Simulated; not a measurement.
# CeO2: what the settings do to the optical spectrum, part 2 of 2

Settings are changed, step by step, from a base run on CeO2.

DFT, PBE+U, plane-wave PAW, default files, scalar-relativistic, independent-particle optical response without local fields.

So far, electronic dielectric constant ε∞, mean over x, y and z (by symmetry where fewer were run): step 2 (spectrum) 6.58.

## 6. Settings drawn wide

The geometry of step 2 again, with the functional changed.

This step: DFT, revPBE+U, plane-wave PAW, default files, scalar-relativistic, independent-particle optical response without local fields.

The input, input.yaml:

```yaml
crystal:
  lattice:
    - [0.0, 2.70365, 2.70365]
    - [2.70365, 0.0, 2.70365]
    - [2.70365, 2.70365, 0.0]
  atoms:
    - { symbol: Ce, position: [0.0, 0.0, 0.0] }
    - { symbol: O, position: [0.75, 0.75, 0.75] }
    - { symbol: O, position: [0.25, 0.25, 0.25] }
kpoints:
  mp_grid: { grid: [7, 7, 7] }
scf:
  occupations: { method: gaussian, width: 0.02 }
hamiltonian:
  xc: revpbe
  pseudopotentials: { kind: paw }
  hubbard: [{ species: Ce, l: f, u_eff: 5 }]
output:
  optics:
    e_range: [0, 40]
    de: 0.05
    sigma: 0.15
    nscf_kmesh: { grid: [10, 10, 10] }
    bands: auto
```

Command:

```
dft run input.yaml --threads 2 --pin off --max-ram 5120MiB --backend cpu --events-out ev --progress --plain --runs-dir out
```

Numbers of over 12 decimals in the logs are rounded to 6 here.

Output:

```text
[...]
Crystal: 3 atoms, lattice volume = 39.526 Å³
Basis set: ecut = 420 eV, 749 PW (Γ)
Bands: 16, of which v1, the nominal top of the filled ones, is band 12 counted from 1 (11 counted from 0)
[...]
k-points: 20 of 343
[...]
SCF converged after 13 iterations
Free energy (F): -7723.187189 eV
[...]
Fermi energy:    12.877476 eV
[...]
Bands: 22, of which v1, the nominal top of the filled ones, is band 12 counted from 1 (11 counted from 0)
[...]
SCF 2 converged in 4 iterations: F = -7723.187189 eV  dr2 = 4.24e-12
[...]
SCF converged after 17 iterations (13 of them on 16 bands)
Free energy (F): -7723.187189 eV
[...]
Fermi energy:    12.877506 eV
[...]
(head of the table of spectra)
# eps_inf(xx yy zz) = 6.544289 6.544289 6.544289
# eps_inf_bands = all
# eps_inf_summed_bands(xx yy zz) = 6.523911 6.523911 6.523911
# eps_inf_completed(xx yy zz) = 6.544289 6.544289 6.544289
# k_sum = mesh_cells
# eps2_relative_error = 0.0016
# eps_inf_relative_error = 0.0037
# f_sum_n_eff(xx yy zz) = 20.483960 20.483960 20.483960 of n_electrons = 24.000000
# f_sum_n_eff_momentum_only(xx yy zz) = 23.753158 23.753158 23.753158
# n_bands = 60
# n_bands_set_by = photon_energy
# valid_up_to_ev = 47.673553
# evaluated_top_ev = 89.150000
# all_electron_strengths = true
# band_completion = completed
# lanczos_steps = 5
# wanted_up_to_ev = 37.615390
# change_inside_cells = 0.0001 (estimated)
```

It took 20 s on 2 threads of Arm Neoverse V1, shared host; peak memory 0.77 GiB.

Numbers from this step:

```
electronic dielectric constant ε∞, mean over x, y and z (by symmetry where fewer were run)                                                          : 6.544
absorption onset, first axis (α over 10⁴ cm⁻¹, or the direct gap if that lies higher)                                                               : 2.582 eV
main peak of Im epsilon, first axis                                                                                                                 : 9.552 eV
centre of weight of the strongest loss peak in the window                                                                                           : 31.93 eV
photocurrent from vertical transitions in a film 500 nm thick on a perfect mirror (two passes), AM1.5G, no front reflection, all carriers collected : 5.223 mA/cm²
least direct gap on the mesh                                                                                                                        : 2.582 eV
spectra valid up to                                                                                                                                 : 47.67 eV
electrons in the f-sum                                                                                                                              : 20.48
```

The Im ε has structure finer than the step of the table below, so its rows give means over 2 eV, whole bins alone (the curve runs from 0 to 40 eV). Peaks (eV: height): base run 3.0: 8.84, 6.1: 4.14, 6.9: 5.05, 9.6: 9.24, 11.4: 6.40, 22.2: 2.79, 24.5: 3.10; settings drawn wide 3.0: 8.83, 7.0: 4.97, 9.6: 9.38, 11.3: 6.22, 22.3: 2.83, 24.6: 3.02.

The runs together. The Im ε by photon energy; means over each step:

| photon energy (eV) | base run | settings drawn wide |
| --- | --- | --- |
| 2 | 1.01 | 1.000 |
| 4 | 4.81 | 4.82 |
| 6 | 3.47 | 3.33 |
| 8 | 4.70 | 4.58 |
| 10 | 6.34 | 6.45 |
| 12 | 3.18 | 3.18 |
| 14 | 0.559 | 0.532 |
| 16 | 0.785 | 0.771 |
| 18 | 1.21 | 1.12 |
| 20 | 2.37 | 2.43 |
| 22 | 2.48 | 2.49 |
| 24 | 2.20 | 2.23 |
| 26 | 1.55 | 1.56 |
| 28 | 0.896 | 0.912 |
| 30 | 0.500 | 0.499 |
| 32 | 0.344 | 0.349 |
| 34 | 0.315 | 0.318 |
| 36 | 0.239 | 0.242 |
| 38 | 0.252 | 0.250 |

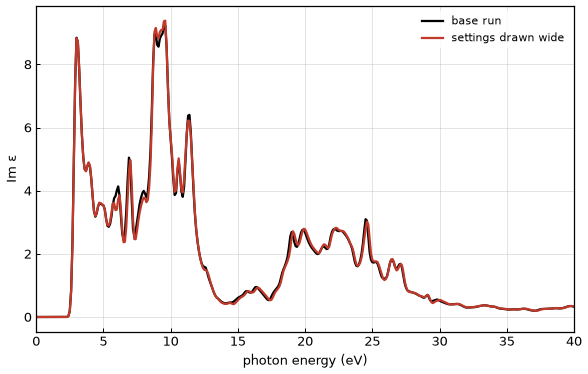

Im ε, plotted against photon energy.

ε∞ goes from 6.58 to 6.54, the least direct gap stays at 2.58 eV, the onset stays at 2.58 eV and the main peak stays at 9.55 eV, at about the same cost.

## 7. Runs side by side

Missteps, static runs and runs along another axis are left out of this table.

Times are for 2 threads of Arm Neoverse V1, shared host. Results by setting:

```csv
no.,run,"electronic dielectric constant ε∞, mean over x, y and z (by symmetry where fewer were run)","absorption onset, first axis (α over 10⁴ cm⁻¹, or the direct gap if that lies higher) (eV)",centre of weight of the strongest loss peak in the window (eV),time,memory (GiB)
1,spectrum,6.582,2.576,31.92,20 s,0.77
2,functional revpbe,6.544,2.582,31.93,20 s,0.77
3,settings drawn wide,6.582,2.576,31.92,20 s,0.77
4,settings drawn wide,6.544,2.582,31.93,20 s,0.77
```

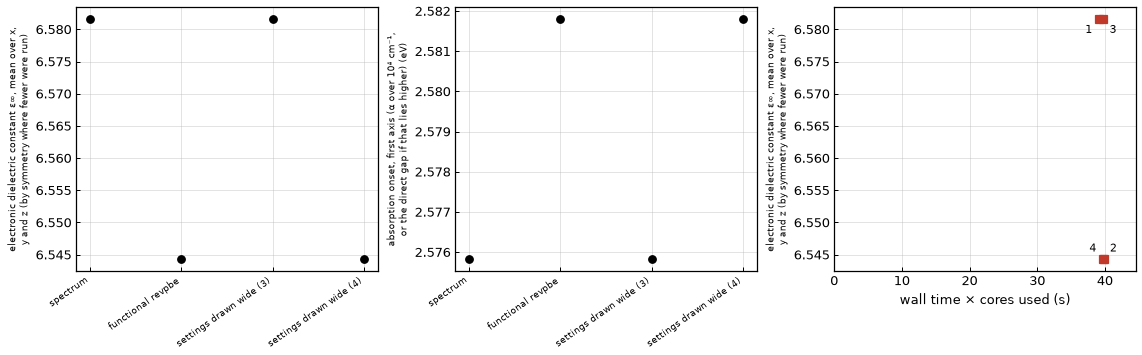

The series as plots; the last panel sets the first result against cost, with the runs numbered as in the table.

## 8. Results

| Quantity | Value |
| --- | --- |
| electronic dielectric constant ε∞, mean over x, y and z (by symmetry where fewer were run) (independent particles) | 6.58 |
| absorption onset, first axis (α over 10⁴ cm⁻¹, or the direct gap if that lies higher) | 2.58 eV |
| main peak of Im epsilon, first axis | 9.55 eV |
| centre of weight of the strongest loss peak in the window, first axis | 31.9 eV |
| photocurrent from vertical transitions in a film 500 nm thick on a perfect mirror (two passes), AM1.5G, no front reflection, all carriers collected | 5.29 mA/cm² |

In words: ε∞ changes by under 1 % in “functional revpbe”, “settings drawn wide” and “settings drawn wide”. Lines 0.15 eV wide carry a tail of absorption under the direct gap, past the threshold already at 2.51 eV. Excitons and phonon-assisted transitions are missing, and so are local fields. In the base run ε includes the program's bounded estimate of what the bands above those summed add. Spin-orbit coupling is left out although heavy atoms are present. Besides steps told in other documents, this task had 1 step that the program refused or didn't finish; those not told in a step above aren't shown.

[Logs are printed without paths, hosts, clocks, repeated set-up lines and the standing remarks that a program may print on its own settings, such as how far it seeks lower states.]

[Hosts, paths, dates, database ids (printed as entryN), source tags and the programs' standing remarks are cut or masked in the printed files.]
